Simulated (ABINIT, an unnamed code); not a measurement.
**NaTaO3 (P4/mbm): G0W0 on several meshes in ABINIT**

How does the mesh move the gap of NaTaO3 (P4/mbm)?

Program: ABINIT 10.8.3. Level of theory: LDA and many-body steps on it, plane waves. Results are calculated unless marked as measured.

**1. The starting structure**

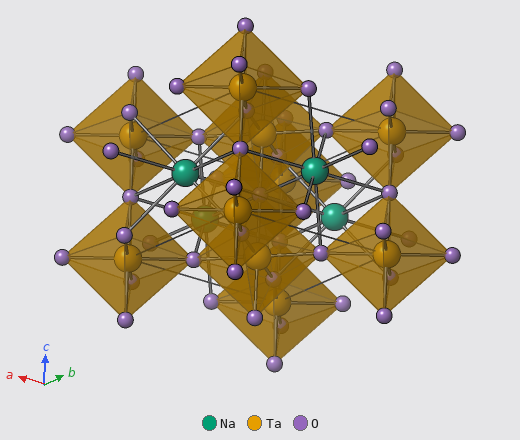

The cell as given, from a free direction (sodium teal, tantalum orange, oxygen purple). Some periodic images of atoms are drawn too.

The cell and positions come from the Crystallography Open Database and are kept as given unless a step says otherwise. Spin-orbit coupling is left out unless a step names it.

**2. Empty states on the mesh, 2×2×4 mesh, 441 bands**

This step: ABINIT 10.8.3; DFT, LDA, plane waves, norm-conserving pseudopotentials.

The sums over transitions need many empty states on a uniform mesh; this step solves for them.

Input file run.abi:

```
acell 3*1.0 Angstrom
rprim 
  5.550300000000 0.000000000000 0.000000000000
  0.000000000000 5.550300000000 0.000000000000
  0.000000000000 0.000000000000 3.933500000000
ntypat 3
znucl 11 73 8
natom 10
typat 1 1 2 2 3 3 3 3 3 3
xred 
  0.000000000000 0.500000000000 0.500000000000
  0.500000000000 0.000000000000 0.500000000000
  0.000000000000 0.000000000000 0.000000000000
  0.500000000000 0.500000000000 0.000000000000
  0.000000000000 0.000000000000 0.500000000000
  0.500000000000 0.500000000000 0.500000000000
  0.274100000000 0.774100000000 0.000000000000
  0.225900000000 0.274100000000 0.000000000000
  0.725900000000 0.225900000000 0.000000000000
  0.774100000000 0.725900000000 0.000000000000
pp_dirpath "pseudos"
pseudos "Na.upf, Ta.upf, O.upf"
ecut 38
ngkpt 2 2 4
nshiftk 1
shiftk 0 0 0
kptopt 1
chksymbreak 0
iscf -2
irdden 1
istwfk *1
nband 441
nbdbuf 40
tolwfr 1e-09
nstep 60
prtvol 0
indata_prefix "in"
outdata_prefix "out"
tmpdata_prefix "tmp"
```

Run with:

```console
> OMP_NUM_THREADS=1 mpirun -n 4 abinit run.abi > log
```

Numbers of over 12 decimals in the logs are rounded to 6 here.

The program printed:

```text
.Version 10.8.3 of ABINIT. v10.8.2 released Aug 2026.

 Symmetries : space group P4/m b m (#127); Bravais tP (primitive tetrag.)
[... echo of the input left out ...]
== DATASET  1 ==================================================================
-   mpi_nproc: 4, omp_nthreads: 1 (-1 if OMP is not activated)

--- !DatasetInfo
iteration_state: {dtset: 1, }
dimensions: {natom: 10, nkpt: 9, mband: 441, nsppol: 1, nspinor: 1, nspden: 1, mpw: 9180, }
cutoff_energies: {ecut:  38.0, pawecutdg:  -1.0, }
[...]
4.45218    4.45856    4.45858    4.46525    4.47468    4.48692    4.48715    4.49555
   4.49984    4.50172    4.50274    4.50346    4.52664    4.52814    4.55091    4.55433
   4.55597
 prteigrs : prtvol=0 or 1, do not print more k-points.

== END DATASET(S) ==============================================================
================================================================================

 -outvars: echo values of variables after computation  --------
            nband         441
             nkpt           9
          spgroup         127
 [... the other variables as echoed above ...]

 Calculation completed.
```

The job ended after 17 min (4 MPI ranks of Arm Neoverse V1, shared host; peak memory 0.91 GiB; 68 min of CPU time).

This step gave:

```
gap                                                           : 2.260 eV
k of the valence top                                          : 0, 0, 0.5
k of the conduction bottom                                    : 0, 0, 0
least direct gap                                              : 2.415 eV
k points computed                                             : 9
lowest point of the top converged band, above the valence top : 110.8197 eV
```

On this mesh the gap is 2.260 eV.

The density comes from a self-consistent run that is not shown.

**3. Screening, 2×2×4 mesh, 187 bands, screening to 141.5 eV**

The RPA dielectric matrix is built and inverted for each q.

This step: RPA screening on LDA, plane waves, norm-conserving pseudopotentials.

Edit run.abi of step 2 so:

```diff
@@ -28,10 +28,11 @@
 chksymbreak 0
-iscf -2
-irdden 1
 istwfk *1
-nband 441
-nbdbuf 40
-tolwfr 1e-09
-nstep 60
-prtvol 0
+occopt 1
+irdwfk 1
+optdriver 3
+nband 187
+ecuteps 5.2
+inclvkb 2
+awtr 1
+symchi 1
 indata_prefix "in"
```

The program printed:

```text
.Version 10.8.3 of ABINIT. v10.8.2 released Aug 2026.

 Symmetries : space group P4/m b m (#127); Bravais tP (primitive tetrag.)
[... echo of the input left out ...]
== DATASET  1 ==================================================================
-   mpi_nproc: 4, omp_nthreads: 1 (-1 if OMP is not activated)

--- !DatasetInfo
iteration_state: {dtset: 1, }
dimensions: {natom: 10, nkpt: 9, mband: 187, nsppol: 1, nspinor: 1, nspden: 1, mpw: 9180, }
cutoff_energies: {ecut:  38.0, pawecutdg:  -1.0, }
electrons: {nelect:   8.00000000E+01, charge:   0.00000000E+00, occopt:   1.00000000E+00, tsmear:   1.00000000E-02, }

 SCREENING: Calculation of the susceptibility and dielectric matrices

 Based on a program developped by R.W. Godby, V. Olevano, G. Onida, and L. Reining.
 Incorporated in ABINIT by V. Olevano, G.-M. Rignanese, and M. Torrent.
.Using double precision arithmetic ; gwpc =  8

[... cell and pseudopotentials left out ...]
--------------------------------------------------------------------------------

 ==== K-mesh for the wavefunctions ====
 Number of points in the irreducible wedge :     9
[... list of points left out ...]
 Together with 16 symmetry operations and time-reversal symmetry
 yields    16 points in the full Brillouin Zone.

 ==== Q-mesh for the screening function ====
 Number of points in the irreducible wedge :     9
[... list of points left out ...]
 Together with 16 symmetry operations and time-reversal symmetry
 yields    16 points in the full Brillouin Zone.

 setmesh: FFT mesh size selected  =    40x   40x   30
          total number of points  =        48000

 vcoul_init : cutoff-mode = AUXILIARY_FUNCTION
 q-points for optical limit:   1
     1)      0.000010    0.000020    0.000030

- screening: taking advantage of time-reversal symmetry
- Maximum band index for partially occupied states nbvw = 40
- Remaining bands to be divided among processors   nbcw = 147
- Number of bands treated by each node ~36

 Number of electrons calculated from density =   80.0000; Expected =   80.0000
 average of density, n =  0.097832
 r_s =    1.3463
 omega_plasma =   30.1715 [eV]

 calculating chi0 at frequencies [eV] :
  1    0.000000E+00    0.000000E+00
  2    0.000000E+00    3.017146E+01

--------------------------------------------------------------------------------
  q-point number  1        q = ( 0.000000, 0.000000, 0.000000) [r.l.u.]
--------------------------------------------------------------------------------
[... chi0 elements left out ...]
 For q-point:  0.000010 0.000020 0.000030
  dielectric constant =   5.6479
  dielectric constant without local fields =   5.9486

  Average fulfillment of the sum rule on Im[epsilon] for q-point    1 :     58.16  [%]
[... wings left out ...]
  q-point number  2        q = ( 0.500000, 0.000000, 0.000000) [r.l.u.]
--------------------------------------------------------------------------------
[... chi0 elements left out ...]
  Average fulfillment of the sum rule on Im[epsilon] for q-point    2 :     65.17  [%]

 [... 7 further q-points ...]
```

Wall time 5.1 min (4 MPI ranks); peak memory 3.4 GiB; 21 min of CPU time.

This step gave:

| Quantity | Value |
| --- | --- |
| ε∞ with local fields, on this mesh, along the program's q direction | 5.648 |
| the same without local fields | 5.949 |
| plasma frequency | 30.17 eV |
| plane waves in the screening matrix | 479 |

Local fields lower ε∞ by 5 %. On a Γ-centred mesh this coarse the value itself is usually too large, while a short band sum pulls it down.

**4. 2×2×4**

The self-energy is evaluated for the states that the input lists, and the levels follow from it, in one-shot runs by the linearised quasiparticle equation.

This step: G0W0 on LDA, plane waves, norm-conserving pseudopotentials.

Edit run.abi of step 3 so:

```diff
@@ -31,8 +31,17 @@
 irdwfk 1
-optdriver 3
+optdriver 4
 nband 187
+gwcalctyp 0
+ecutsigx 38
+symsigma 1
+nkptgw 2
+kptgw 
+  0.0000000000 0.0000000000 0.5000000000
+  0.0000000000 0.0000000000 0.0000000000
+bdgw 
+  39 43
+  38 42
 ecuteps 5.2
-inclvkb 2
-awtr 1
-symchi 1
+irdscr 1
+ppmodel 1
 indata_prefix "in"
```

The program printed:

```text
.Version 10.8.3 of ABINIT. v10.8.2 released Aug 2026.

 Symmetries : space group P4/m b m (#127); Bravais tP (primitive tetrag.)
[... echo of the input left out ...]
== DATASET  1 ==================================================================
-   mpi_nproc: 4, omp_nthreads: 1 (-1 if OMP is not activated)

--- !DatasetInfo
iteration_state: {dtset: 1, }
dimensions: {natom: 10, nkpt: 9, mband: 187, nsppol: 1, nspinor: 1, nspden: 1, mpw: 9180, }
cutoff_energies: {ecut:  38.0, pawecutdg:  -1.0, }
electrons: {nelect:   8.00000000E+01, charge:   0.00000000E+00, occopt:   1.00000000E+00, tsmear:   1.00000000E-02, }

 SIGMA: Calculation of the GW corrections

 Based on a program developped by R.W. Godby, V. Olevano, G. Onida, and L. Reining.
 Incorporated in ABINIT by V. Olevano, G.-M. Rignanese, and M. Torrent.
.Using double precision arithmetic ; gwpc =  8

[... cell and pseudopotentials left out ...]
--------------------------------------------------------------------------------

 ==== K-mesh for the wavefunctions ====
 Number of points in the irreducible wedge :     9
[... list of points left out ...]
 Together with 16 symmetry operations and time-reversal symmetry
 yields    16 points in the full Brillouin Zone.

 ==== Q-mesh for screening function ====
 Number of points in the irreducible wedge :     9
[... list of points left out ...]
 Together with 16 symmetry operations and time-reversal symmetry
 yields    16 points in the full Brillouin Zone.

 vcoul_init : cutoff-mode = AUXILIARY_FUNCTION
 q-points for optical limit:   1
     1)      0.000010    0.000020    0.000030
 setmesh: FFT mesh size selected  =    60x   60x   45
          total number of points  =       162000

 Number of electrons calculated from density =   80.0000; Expected =   80.0000
 average of density, n =  0.097832
 r_s =    1.3463
 omega_plasma =   30.1715 [eV]

 === KS Band Gaps ===
  >>>> For spin  1
   Minimum direct gap =   2.4150 [eV], located at k-point      :   0.0000  0.0000  0.0000
   Fundamental gap    =   2.2606 [eV], Top of valence bands at :   0.0000  0.0000  0.5000
                                       Bottom of conduction at :   0.0000  0.0000  0.0000
 SIGMA fundamental parameters:
 PLASMON POLE MODEL  1
 number of plane-waves for SigmaX                 9125
 number of plane-waves for SigmaC and W            479
 number of plane-waves for wavefunctions          9125
 number of bands                                   187
 number of independent spin polarizations            1
 number of spinorial components                      1
 number of k-points in IBZ                           9
 number of q-points in IBZ                           9
 number of symmetry operations                      16
 number of k-points in BZ                           16
 number of q-points in BZ                           16
 number of frequencies for dSigma/dE                 9
 frequency step for dSigma/dE [eV]                0.25
 number of omega for Sigma on real axis              0
 max omega for Sigma on real axis  [eV]           0.00
 zcut for avoiding poles [eV]                     0.10

 EPSILON^-1 parameters (SCR file):
 dimension of the eps^-1 matrix on file            479
 dimension of the eps^-1 matrix used               479
 number of plane-waves for wavefunctions          9125
 number of bands                                   187
 number of q-points in IBZ                           9
 number of frequencies                               2
 number of real frequencies                          1
 number of imag frequencies                          1

 matrix elements of self-energy operator (all in [eV])

 Perturbative Calculation

--- !SelfEnergy_ee
iteration_state: {dtset: 1, }
kpoint     : [   0.000,    0.000,    0.500, ]
spin       : 1
KS_gap     :    2.430
QP_gap     :    4.225
Delta_QP_KS:    1.796
data: !SigmaeeData |
     Band     E0 <VxcDFT>   SigX SigC(E0)      Z dSigC/dE  Sig(E)    E-E0       E
       39   4.009 -20.000 -25.023   4.848   0.772  -0.295 -20.135  -0.136   3.874
       40   4.009 -20.000 -25.023   4.848   0.772  -0.295 -20.135  -0.136   3.874
       41   6.439 -15.297  -9.155  -4.134   0.827  -0.210 -13.638   1.660   8.099
       42   9.220 -18.018 -11.819  -3.998   0.811  -0.234 -16.234   1.785  11.005
       43   9.220 -18.018 -11.819  -3.998   0.811  -0.234 -16.234   1.785  11.005

--- !SelfEnergy_ee
iteration_state: {dtset: 1, }
kpoint     : [   0.000,    0.000,    0.000, ]
spin       : 1
KS_gap     :    2.415
QP_gap     :    4.199
Delta_QP_KS:    1.784
data: !SigmaeeData |
     Band     E0 <VxcDFT>   SigX SigC(E0)      Z dSigC/dE  Sig(E)    E-E0       E
       38   3.268 -20.305 -25.441   4.831   0.780  -0.281 -20.543  -0.238   3.030
       39   3.268 -20.305 -25.441   4.831   0.780  -0.281 -20.543  -0.238   3.030
       40   3.855 -19.762 -24.951   4.928   0.773  -0.294 -19.963  -0.201   3.654
       41   6.270 -15.117  -9.309  -3.899   0.829  -0.206 -13.535   1.583   7.853
       42   6.270 -15.117  -9.309  -3.899   0.829  -0.206 -13.535   1.583   7.853

== END DATASET(S) ==============================================================
================================================================================

 -outvars: echo values of variables after computation  --------
           etotal      0.0000000000E+00
            nband         187
             nkpt           9
          spgroup         127
 [... the other variables as echoed above ...]

 Calculation completed.
```

Wall time 51 s (4 MPI ranks); peak memory 2.4 GiB.

Numbers from this step:

```yaml
g0w0_gap_on_the_points_computed: 3.979 eV
starting_gap_on_the_mesh: 2.260 eV
k_of_the_valence_top: 0, 0, 0.5
k_of_the_conduction_bottom: 0, 0, 0
z_at_the_valence_top: 0.772
z_at_the_conduction_bottom: 0.829
least_direct_g0w0_gap_on_the_computed_points: 4.199 eV
```

The gap on the mesh goes from 2.26 eV to 3.98 eV, a correction of +1.72 eV.

**5. Empty states on the mesh, 2×2×2 mesh, 205 bands**

This step: DFT, LDA, plane waves, norm-conserving pseudopotentials.

Edit run.abi of step 4 so:

```diff
@@ -23,3 +23,3 @@
 ecut 38
-ngkpt 2 2 4
+ngkpt 2 2 2
 nshiftk 1
@@ -28,20 +28,10 @@
 chksymbreak 0
+iscf -2
+irdden 1
 istwfk *1
-occopt 1
-irdwfk 1
-optdriver 4
-nband 187
-gwcalctyp 0
-ecutsigx 38
-symsigma 1
-nkptgw 2
-kptgw 
-  0.0000000000 0.0000000000 0.5000000000
-  0.0000000000 0.0000000000 0.0000000000
-bdgw 
-  39 43
-  38 42
-ecuteps 5.2
-irdscr 1
-ppmodel 1
+nband 205
+nbdbuf 18
+tolwfr 1e-09
+nstep 60
+prtvol 0
 indata_prefix "in"
```

The program printed:

```text
.Version 10.8.3 of ABINIT. v10.8.2 released Aug 2026.

 Symmetries : space group P4/m b m (#127); Bravais tP (primitive tetrag.)
[... echo of the input left out ...]
== DATASET  1 ==================================================================
-   mpi_nproc: 4, omp_nthreads: 1 (-1 if OMP is not activated)

--- !DatasetInfo
iteration_state: {dtset: 1, }
dimensions: {natom: 10, nkpt: 6, mband: 205, nsppol: 1, nspinor: 1, nspden: 1, mpw: 9180, }
cutoff_energies: {ecut:  38.0, pawecutdg:  -1.0, }
[...]
2.25584    2.26157    2.28716    2.32138    2.33355    2.34143    2.34143    2.35743
   2.37647    2.37647    2.43347    2.47516    2.48086    2.48100    2.48707    2.52392
   2.52971    2.53057    2.53372    2.53815    2.54224
 prteigrs : prtvol=0 or 1, do not print more k-points.

== END DATASET(S) ==============================================================
================================================================================

 -outvars: echo values of variables after computation  --------
            nband         205
             nkpt           6
          spgroup         127
 [... the other variables as echoed above ...]

 Calculation completed.
```

It took 3.1 min on 4 MPI ranks; peak memory 0.54 GiB; 13 min of CPU time.

This step gave:

- gap: 2.260 eV
- k of the valence top: 0, 0, 0.5
- k of the conduction bottom: 0, 0, 0
- least direct gap: 2.415 eV
- k points computed: 6
- lowest point of the top converged band, above the valence top: 58.2272 eV

On this mesh the gap is 2.260 eV.

**6. Screening, 2×2×2 mesh, 187 bands, screening to 141.5 eV**

This step: RPA screening on LDA, plane waves, norm-conserving pseudopotentials.

Edit run.abi of step 5 so:

```diff
@@ -28,10 +28,11 @@
 chksymbreak 0
-iscf -2
-irdden 1
 istwfk *1
-nband 205
-nbdbuf 18
-tolwfr 1e-09
-nstep 60
-prtvol 0
+occopt 1
+irdwfk 1
+optdriver 3
+nband 187
+ecuteps 5.2
+inclvkb 2
+awtr 1
+symchi 1
 indata_prefix "in"
```

The program printed:

```text
.Version 10.8.3 of ABINIT. v10.8.2 released Aug 2026.

 Symmetries : space group P4/m b m (#127); Bravais tP (primitive tetrag.)
[... echo of the input left out ...]
== DATASET  1 ==================================================================
-   mpi_nproc: 4, omp_nthreads: 1 (-1 if OMP is not activated)

--- !DatasetInfo
iteration_state: {dtset: 1, }
dimensions: {natom: 10, nkpt: 6, mband: 187, nsppol: 1, nspinor: 1, nspden: 1, mpw: 9180, }
cutoff_energies: {ecut:  38.0, pawecutdg:  -1.0, }
electrons: {nelect:   8.00000000E+01, charge:   0.00000000E+00, occopt:   1.00000000E+00, tsmear:   1.00000000E-02, }

 SCREENING: Calculation of the susceptibility and dielectric matrices

 Based on a program developped by R.W. Godby, V. Olevano, G. Onida, and L. Reining.
 Incorporated in ABINIT by V. Olevano, G.-M. Rignanese, and M. Torrent.
.Using double precision arithmetic ; gwpc =  8

[... cell and pseudopotentials left out ...]
--------------------------------------------------------------------------------

 ==== K-mesh for the wavefunctions ====
 Number of points in the irreducible wedge :     6
[... list of points left out ...]
 Together with 16 symmetry operations and time-reversal symmetry
 yields     8 points in the full Brillouin Zone.

 ==== Q-mesh for the screening function ====
 Number of points in the irreducible wedge :     6
[... list of points left out ...]
 Together with 16 symmetry operations and time-reversal symmetry
 yields     8 points in the full Brillouin Zone.

 setmesh: FFT mesh size selected  =    40x   40x   30
          total number of points  =        48000

 vcoul_init : cutoff-mode = AUXILIARY_FUNCTION
 q-points for optical limit:   1
     1)      0.000010    0.000020    0.000030

- screening: taking advantage of time-reversal symmetry
- Maximum band index for partially occupied states nbvw = 40
- Remaining bands to be divided among processors   nbcw = 147
- Number of bands treated by each node ~36

 Number of electrons calculated from density =   80.0000; Expected =   80.0000
 average of density, n =  0.097832
 r_s =    1.3463
 omega_plasma =   30.1715 [eV]

 calculating chi0 at frequencies [eV] :
  1    0.000000E+00    0.000000E+00
  2    0.000000E+00    3.017146E+01

--------------------------------------------------------------------------------
  q-point number  1        q = ( 0.000000, 0.000000, 0.000000) [r.l.u.]
--------------------------------------------------------------------------------
[... chi0 elements left out ...]
 For q-point:  0.000010 0.000020 0.000030
  dielectric constant =   6.9280
  dielectric constant without local fields =   7.3122

  Average fulfillment of the sum rule on Im[epsilon] for q-point    1 :     58.16  [%]
[... wings left out ...]
  q-point number  2        q = ( 0.500000, 0.000000, 0.000000) [r.l.u.]
--------------------------------------------------------------------------------
[... chi0 elements left out ...]
  Average fulfillment of the sum rule on Im[epsilon] for q-point    2 :     65.15  [%]

 [... 4 further q-points ...]
```

The job ended after 2.7 min (4 MPI ranks; peak memory 2.6 GiB; 11 min of CPU time).

Numbers from this step:

| Item | Value |
| --- | --- |
| ε∞ with local fields, on this mesh, along the program's q direction | 6.928 |
| the same without local fields | 7.312 |
| plasma frequency | 30.17 eV |
| plane waves in the screening matrix | 479 |

[end of part 1 of 2]

[Paths, hosts, dates, memory and timing lines, banners, echoed tables and standing remarks are left out of the program output.]

[Logs are printed without paths, hosts, clocks, repeated set-up lines and the standing remarks that a program may print on its own settings, such as how far it seeks lower states.]

[Runs of the session that timed out or met a known fault of the program may be left out.]

[Hosts, paths, dates, database ids (printed as entryN), source tags and the programs' standing remarks are cut or masked in the printed files.]

[G0W0 gaps are taken among the corrected bands and points alone; a level outside them can change the order at an edge.]

[Where the unnamed code stands beside ABINIT at settings called matched, ABINIT's density can come from a denser mesh and the files from another edition; pairs whose starting gaps differed by over 0.03 eV were left out, so agreement reads better than it is.]
